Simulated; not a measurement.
## Phonon calculation, with input and output: ScF$_{3}$

The run: phonon calculation of ScF$_{3}$ (4 atoms in the cell). Method and program: DFT, PBEsol, PAW with the program's default frozen-core files, scalar-relativistic; harmonic phonons by finite displacements, no spin polarisation.

The structure derives from an entry of the Crystallography Open Database. It belongs to a series of runs on one base structure; here: zone-centre phonons by PAW under 15 GPa. Figures and captions count atoms from 1; the log counts them from 0 in places.

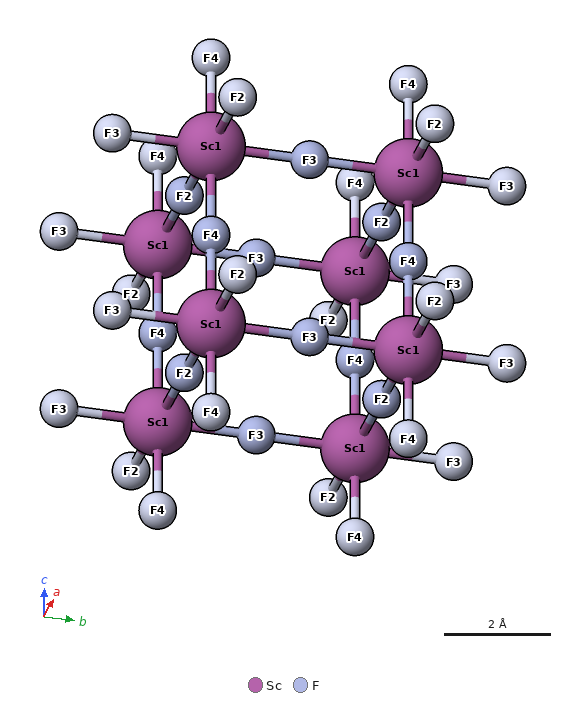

The input geometry (ball-and-stick view of the cell of the calculation, seen at an oblique angle; neighbours outside the cell are drawn fainter; atoms are numbered from 1 in the order of the input).

The input:
```yaml
crystal:
  lattice:
    - [2.73151801801, 1.57704266299, 2.23124138042]
    - [-2.73151801801, 1.57704266299, 2.23124138042]
    - [0.0, -3.15408532599, 2.23124138042]
  atoms:
    - { symbol: Sc, position: [0.0, 0.0, 0.0] }
    - { symbol: F, position: [0.5, 0.0, 1.0] }
    - { symbol: F, position: [1.0, 0.5, 0.0] }
    - { symbol: F, position: [0.0, 1.0, 0.5] }
kpoints:
  mp_grid: { grid: [6, 6, 6] }
scf:
  occupations: { method: fixed }
hamiltonian:
  xc: pbesol
  pseudopotentials: { kind: paw }
phonons:
  supercell: [1, 1, 1]
```

Run on 1 thread of Intel Xeon (Sapphire Rapids), 64 GiB of memory available, shared host.

Launch command:
```bash
dft run input.yaml --threads 1 --pin off --max-ram 3072MiB --backend cpu --events-out ev --progress --plain --runs-dir out
```

The program's output:
```
Engine: dft, x86_64-unknown-linux-gnu
Pseudopotentials: kind: paw
Pseudopotential: Sc, paw, valence charge 11, recommended cutoff 420 eV (normal), Sc.paw
Pseudopotential: F, paw, valence charge 7, recommended cutoff 420 eV (normal), F.paw
Functional definition: PBEsol
  exchange = pbesol_x
  correlation = pbesol_c
Crystal: 4 atoms, lattice volume = 57.669 Å³
Basis set: ecut = 420 eV, 1141 PW (Γ), exchange–correlation on 54×54×54 points (8 copies of the dense FFT grid, shifted against one another)
Bands: 20, of which v1, the nominal top of the filled ones, is band 16 counted from 1 (15 counted from 0)
Symmetry: 12 space group operations
k-points: 32 of 216
Non-local potential: Sc, projectors of the file, l = 0: 3, l = 1: 2, l = 2: 3, l = 3: 1
Non-local potential: F, projectors of the file, l = 0: 2, l = 1: 2, l = 2: 1
PAW form: soft (Blöchl's): semilocal exchange-correlation on the pseudo side does not see the compensation charge
PAW frozen core: Sc, regenerated for the run's functional, and the local potential with it (the file was generated under x = pbe(κ = 0.804, μ = 0.2195149727645171), c = pbe(β = 0.06672455060314922))
PAW frozen core: F, regenerated for the run's functional, and the local potential with it (the file was generated under x = pbe(κ = 0.804, μ = 0.2195149727645171), c = pbe(β = 0.06672455060314922))
PAW one-centre angular grid: Sc, 590 points (default); XC on 64 Gauss nodes
PAW one-centre angular grid: F, 110 points (default); XC on 64 Gauss nodes
Initial density: superposition of atomic densities (neutral atoms: chi_scale 0, normalization atom), corrected by the library's trained network
Initial wavefunctions: pseudopotential atomic-orbital guess
Functional: x = pbesol(κ = 0.804, μ = 0.12345679012345678), c = pbesol(β = 0.046)
SCF iter   1: F=—  HF=-4519.906258 eV  |F-HF|=—  |Δ(HF+E_count)|=         —  Δρ=1.38e-2  dr2=6.68e-2  ethr=1.77e-3  ⟨swp⟩=3.6  Hψ=2657  notcnv=0  defer=39
preconditioner: auto → Resta (q_TF=auto, 2.473 Å⁻¹)  ε∞=3.2  [insulator: Δε(μ)=6.638 eV  Ē_g=17.933 eV  n_scr=18 (ndim 8)  ℏωp=26.8 eV  f_vac=0.269  ε∞_Penn≈3.2]
SCF iter   2: F=—  HF=-4519.887908 eV  |F-HF|=—  |Δ(HF+E_count)|=   1.84e-2  Δρ=2.98e-3  dr2=2.35e-3  ethr=2.09e-4  ⟨swp⟩=2.0  Hψ=1255  notcnv=0  defer=48
SCF iter   3: F=—  HF=-4519.887357 eV  |F-HF|=—  |Δ(HF+E_count)|=   5.51e-4  Δρ=9.33e-4  dr2=2.83e-4  ethr=7.34e-6  ⟨swp⟩=2.2  Hψ=1040  notcnv=0  defer=55
SCF iter   4: F=—  HF=-4519.887389 eV  |F-HF|=—  |Δ(HF+E_count)|=   3.23e-5  Δρ=1.65e-4  dr2=1.55e-5  ethr=8.83e-7  ⟨swp⟩=2.0  Hψ=1225  notcnv=0  defer=55
SCF iter   5: F=—  HF=-4519.886700 eV  |F-HF|=—  |Δ(HF+E_count)|=   6.89e-4  Δρ=3.40e-5  dr2=5.32e-7  ethr=4.85e-8  ⟨swp⟩=2.0  Hψ=1086  notcnv=0  defer=2
SCF iter   6: F=—  HF=-4519.886700 eV  |F-HF|=—  |Δ(HF+E_count)|=   8.82e-8  Δρ=1.03e-5  dr2=5.80e-8  ethr=1.66e-9  ⟨swp⟩=2.9  Hψ=1274  notcnv=0
SCF iter   7: F=—  HF=-4519.886700 eV  |F-HF|=—  |Δ(HF+E_count)|=   5.52e-8  Δρ=3.57e-6  dr2=3.33e-9  ethr=1.81e-10  ⟨swp⟩=2.3  Hψ=998  notcnv=0
SCF iter   8: F=-4519.886700 eV  HF=-4519.886700 eV  |F-HF|=2.17e-10  |Δ(HF+E_count)|=   8.85e-9  Δρ=4.85e-7  dr2=5.47e-11  ethr=1.00e-12  ⟨swp⟩=4.5  Hψ=3221  notcnv=0
SCF 1 converged in 8 iterations: F = -4519.886700 eV  dr2 = 5.47e-11
  greatest PAW one-centre occupation: 0.998 electrons in one spin orbital (limit 2), on the Sc atom at site 0 (counted from 0), in its partial waves of l = 0
Symmetry: 2 space group operations
k-points: 68 of 216 (time reversal used)
Initial density: handed on by an earlier stage of this run
Initial wavefunctions: those handed on with the density
iter 1 solved again at ethr=1.30e-7 eV; its pass at ethr=3.10e-3 eV (dr2=4.16e-5 eV) is discarded
SCF iter   1: F=—  HF=-4519.887372 eV  |F-HF|=—  |Δ(HF+E_count)|=         —  Δρ=3.11e-4  dr2=5.43e-5  ethr=1.30e-7  ⟨swp⟩=2.0  Hψ=6392  notcnv=0  defer=122
preconditioner: auto → Resta (q_TF=auto, 2.473 Å⁻¹)  ε∞=3.2  [insulator: Δε(μ)=6.862 eV  Ē_g=18.064 eV  n_scr=18 (ndim 8)  ℏωp=26.8 eV  f_vac=0.268  ε∞_Penn≈3.2]
SCF iter   2: F=—  HF=-4519.886658 eV  |F-HF|=—  |Δ(HF+E_count)|=   7.14e-4  Δρ=1.34e-4  dr2=9.44e-6  ethr=1.30e-7  ⟨swp⟩=2.0  Hψ=2233  notcnv=0  defer=67
SCF iter   3: F=—  HF=-4519.886653 eV  |F-HF|=—  |Δ(HF+E_count)|=   4.69e-6  Δρ=3.55e-5  dr2=4.48e-7  ethr=2.95e-8  ⟨swp⟩=2.1  Hψ=2083  notcnv=0  defer=23
SCF iter   4: F=—  HF=-4519.886653 eV  |F-HF|=—  |Δ(HF+E_count)|=   5.38e-7  Δρ=1.52e-5  dr2=7.96e-8  ethr=1.40e-9  ⟨swp⟩=2.0  Hψ=2170  notcnv=0  defer=6
SCF iter   5: F=—  HF=-4519.886653 eV  |F-HF|=—  |Δ(HF+E_count)|=   1.90e-8  Δρ=2.77e-6  dr2=2.43e-9  ethr=2.49e-10  ⟨swp⟩=2.0  Hψ=1972  notcnv=0  defer=6
SCF iter   6: F=—  HF=-4519.886653 eV  |F-HF|=—  |Δ(HF+E_count)|=   1.39e-9  Δρ=5.94e-7  dr2=1.03e-10  ethr=7.58e-12  ⟨swp⟩=3.0  Hψ=2645  notcnv=0  defer=6
SCF iter   7: F=—  HF=-4519.886653 eV  |F-HF|=—  |Δ(HF+E_count)|=  1.51e-10  Δρ=1.24e-7  dr2=6.27e-12  ethr=1.00e-12  ⟨swp⟩=1.6  Hψ=1442  notcnv=0  defer=6
SCF iter   8: F=-4519.886653 eV  HF=-4519.886653 eV  |F-HF|=1.82e-12  |Δ(HF+E_count)|=  1.73e-11  Δρ=1.82e-8  dr2=1.19e-13  ethr=1.00e-12  ⟨swp⟩=5.0  Hψ=5361  notcnv=0
SCF 2 converged in 8 iterations: F = -4519.886653 eV  dr2 = 1.19e-13
iter 1 solved again at ethr=2.08e-8 eV; its pass at ethr=3.10e-3 eV (dr2=6.66e-6 eV) is discarded
SCF iter   1: F=—  HF=-4519.887352 eV  |F-HF|=—  |Δ(HF+E_count)|=         —  Δρ=1.59e-4  dr2=4.19e-6  ethr=2.08e-8  ⟨swp⟩=3.0  Hψ=6692  notcnv=0  defer=72
preconditioner: auto → Resta (q_TF=auto, 2.473 Å⁻¹)  ε∞=3.2  [insulator: Δε(μ)=6.862 eV  Ē_g=18.065 eV  n_scr=18 (ndim 8)  ℏωp=26.8 eV  f_vac=0.268  ε∞_Penn≈3.2]
SCF iter   2: F=—  HF=-4519.886655 eV  |F-HF|=—  |Δ(HF+E_count)|=   6.97e-4  Δρ=8.48e-5  dr2=1.40e-6  ethr=1.31e-8  ⟨swp⟩=2.0  Hψ=2325  notcnv=0  defer=66
SCF iter   3: F=—  HF=-4519.886655 eV  |F-HF|=—  |Δ(HF+E_count)|=   4.84e-7  Δρ=4.09e-5  dr2=5.67e-7  ethr=4.36e-9  ⟨swp⟩=2.0  Hψ=2109  notcnv=0  defer=18
SCF iter   4: F=—  HF=-4519.886655 eV  |F-HF|=—  |Δ(HF+E_count)|=   1.43e-7  Δρ=7.06e-6  dr2=1.45e-8  ethr=1.77e-9  ⟨swp⟩=2.0  Hψ=1969  notcnv=0  defer=16
SCF iter   5: F=—  HF=-4519.886655 eV  |F-HF|=—  |Δ(HF+E_count)|=   3.88e-9  Δρ=2.57e-6  dr2=1.55e-9  ethr=4.53e-11  ⟨swp⟩=2.6  Hψ=2313  notcnv=0  defer=16
SCF iter   6: F=—  HF=-4519.886655 eV  |F-HF|=—  |Δ(HF+E_count)|=   1.70e-9  Δρ=4.37e-7  dr2=7.93e-11  ethr=4.84e-12  ⟨swp⟩=2.1  Hψ=1934  notcnv=0  defer=16
SCF iter   7: F=-4519.886655 eV  HF=-4519.886655 eV  |F-HF|=8.19e-12  |Δ(HF+E_count)|=  1.14e-10  Δρ=9.24e-8  dr2=5.57e-12  ethr=1.00e-12  ⟨swp⟩=4.4  Hψ=6075  notcnv=0
SCF 3 converged in 7 iterations: F = -4519.886655 eV  dr2 = 5.57e-12
Symmetry: 1 space group operations
k-points: 112 of 216 (time reversal used)
iter 1 solved again at ethr=2.46e-8 eV; its pass at ethr=3.10e-3 eV (dr2=7.87e-6 eV) is discarded
SCF iter   1: F=—  HF=-4519.887384 eV  |F-HF|=—  |Δ(HF+E_count)|=         —  Δρ=1.25e-4  dr2=2.54e-6  ethr=2.46e-8  ⟨swp⟩=3.1  Hψ=10804  notcnv=0  defer=123
SCF iter   2: F=—  HF=-4519.886688 eV  |F-HF|=—  |Δ(HF+E_count)|=   6.97e-4  Δρ=6.60e-5  dr2=8.19e-7  ethr=7.93e-9  ⟨swp⟩=2.1  Hψ=3902  notcnv=0  defer=110
SCF iter   3: F=—  HF=-4519.886688 eV  |F-HF|=—  |Δ(HF+E_count)|=   1.93e-7  Δρ=3.20e-5  dr2=3.48e-7  ethr=2.56e-9  ⟨swp⟩=2.0  Hψ=3519  notcnv=0  defer=110
SCF iter   4: F=—  HF=-4519.886688 eV  |F-HF|=—  |Δ(HF+E_count)|=   7.46e-8  Δρ=6.18e-6  dr2=1.56e-8  ethr=1.09e-9  ⟨swp⟩=2.0  Hψ=3243  notcnv=0  defer=110
SCF iter   5: F=—  HF=-4519.886688 eV  |F-HF|=—  |Δ(HF+E_count)|=   2.22e-9  Δρ=1.87e-6  dr2=1.60e-9  ethr=4.86e-11  ⟨swp⟩=2.9  Hψ=4198  notcnv=0  defer=110
SCF iter   6: F=—  HF=-4519.886688 eV  |F-HF|=—  |Δ(HF+E_count)|=   1.28e-9  Δρ=4.18e-7  dr2=9.12e-11  ethr=5.00e-12  ⟨swp⟩=2.0  Hψ=3168  notcnv=0  defer=110
SCF iter   7: F=—  HF=-4519.886688 eV  |F-HF|=—  |Δ(HF+E_count)|=  1.54e-10  Δρ=1.01e-7  dr2=6.76e-12  ethr=1.00e-12  ⟨swp⟩=2.0  Hψ=2495  notcnv=0  defer=110
SCF iter   8: F=-4519.886688 eV  HF=-4519.886688 eV  |F-HF|=9.09e-13  |Δ(HF+E_count)|=  1.36e-11  Δρ=5.15e-8  dr2=9.38e-13  ethr=1.00e-12  ⟨swp⟩=5.0  Hψ=8993  notcnv=0
SCF 4 converged in 8 iterations: F = -4519.886688 eV  dr2 = 9.38e-13
SCF converged after 8 iterations
Free energy (F): -4519.886700 eV
Harris-Foulkes:  -4519.886700 eV  (|F-HF|=2.17e-10)
Internal energy: -4519.886700 eV  (E = F + TS)
E sigma→0 (E₀):  -4519.886700 eV
Fermi energy:    0.638264 eV
--- Per-component energies (eV) ---
  E_band       = -357.771256
  E_kinetic    = 888.004276
  E_local      = -3273.109290  (includes V_loc(G=0)·N_el)
  E_nonlocal   = 300.857409
  E_hartree    = 1237.387987
  E_xc         = -341.796984
  E_vxc        = -436.160110  (∫ρ·V_xc dr)
  E_paw        = -1512.713286  (= ΣΔE_a)
  E_vpaw       = -312.145592  (= ΣTr[D̂ρ^β])
  E_aug_tail   = 0.006050  (compensation charges beyond the density's cutoff)
  E_ewald      = -1818.779215
  E_core_change = 0.256353  (= ΣΔE_core)
  E_smearing   = -0.000000  (= −TS)
  E_closure    = -0.000000  (closes the sum)
  Σ components = -4519.886700   (vs F -4519.886700, Δ=0.00e0)
--- Forces (eV/Å), atoms counted from 1 ---
  atom   1  Sc    -0.00000000    -0.00000000    -0.00000000
  atom   2  F      0.00000000    -0.00000000    -0.00000000
  atom   3  F     -0.00000000    -0.00000000    -0.00000000
  atom   4  F      0.00000000     0.00000000     0.00000000
  max |Σ_I F_I| component: 8.61e-30 eV/Å
--- Band table (eV; the first three rows and the last of 32) ---
  k-point 0: bands = ["-44.2742", "-23.1805", "-23.1804", "-23.1804", "-19.5142", "-19.2495", "-19.2495", "-1.0759", "-1.0750", "-1.0750", "-0.0575", "-0.0575", "-0.0560", "0.1193", "0.1203", "0.1203", "7.5003", "7.5003", "7.5004", "8.8551"]
  k-point 1: bands = ["-44.2719", "-23.4169", "-23.1784", "-23.1784", "-19.4461", "-19.2475", "-18.9223", "-1.3699", "-1.0475", "-1.0470", "-0.2777", "-0.1738", "-0.1733", "-0.0957", "0.0863", "0.0875", "7.5136", "7.7831", "7.7832", "9.2453"]
  k-point 2: bands = ["-44.2672", "-23.8019", "-23.1743", "-23.1743", "-19.4213", "-19.2436", "-18.2236", "-2.2084", "-0.9547", "-0.9541", "-0.6941", "-0.4784", "-0.4781", "-0.1729", "0.0732", "0.0747", "7.5403", "8.3471", "8.3471", "9.7467"]
  k-point 31: bands = ["-44.2465", "-23.9456", "-23.9449", "-23.9449", "-17.8716", "-17.8716", "-17.8713", "-2.6927", "-2.6927", "-2.5401", "-2.0446", "-2.0437", "-2.0437", "0.6382", "0.6383", "0.6383", "9.5263", "9.5263", "9.5269", "12.7289"]
--- Phonons: 3 displaced members + reference (amplitude 0.0025 Å, Σ member SCF iterations 23) ---
  symmetry images taken by strict's conditions (phonons.symmetry_images: auto; settled by no image being taken that strict refuses)
  ASR residual: 1.779e-3 → 0.000e0 eV/Å²; symmetrization residual: 3.648e-4 eV/Å²
  largest component of a force at the reference: 2.1e-29 eV/Å
  ASR residual per site (eV/Å²): 1.78e-3 3.37e-4 3.37e-4 4.00e-4
  Γ frequencies (cm⁻¹): 0.00 0.00 0.00 35.76 37.00 37.00 124.24 124.24 124.56 627.77 627.77 627.90
  density of states and harmonic sums: on the 16×16×16 q-mesh, interpolated from the force constants of a 1×1×1 supercell (no non-analytic term)
  largest difference from the sums on the solved wave vectors: F 2.93e-1 eV, S 5.52e-4 and C_V 2.58e-4 eV/K
  zero-point energy: 0.177222 eV/cell   skipped modes (ω ≤ 0): 3   left out of the sums: 6.10e-5 of the cell's modes: C_V's classical limit lies that fraction below 3 k_B per atom; for a crystal, a wire or a layer, F and S can be off by more, and a phonons.interpolated_qmesh denser along its periods is the remedy for the sampling
```

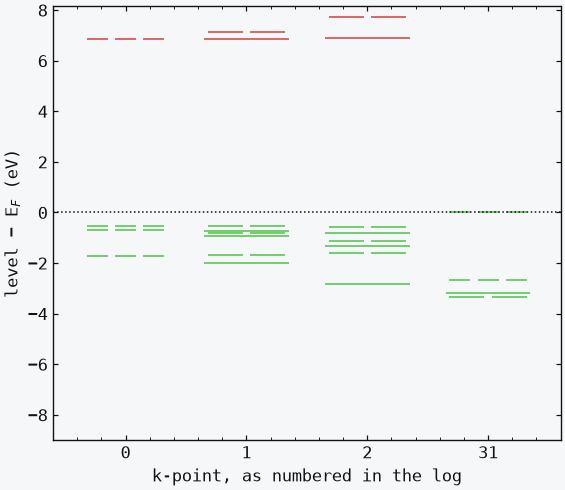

Kohn–Sham levels near the Fermi level (dotted) at the few k-points that the log prints; levels within 0.02 eV of each other stand side by side. Among these points the highest filled and lowest empty levels are 6.86 eV apart, which is the gap on the mesh.

Summary:

- outcome: converged
- space group (tolerance 0.01 Å): Pm-3m (221)
- electrons treated: 32
- free energy: −4519.8867 eV
- Fermi energy: 0.638 eV
- gap on the k-point mesh: 6.86 eV
- largest force (length of the vector): under 0.001 eV/Å
- wall time: 20 s
- peak memory: 0.47 GiB
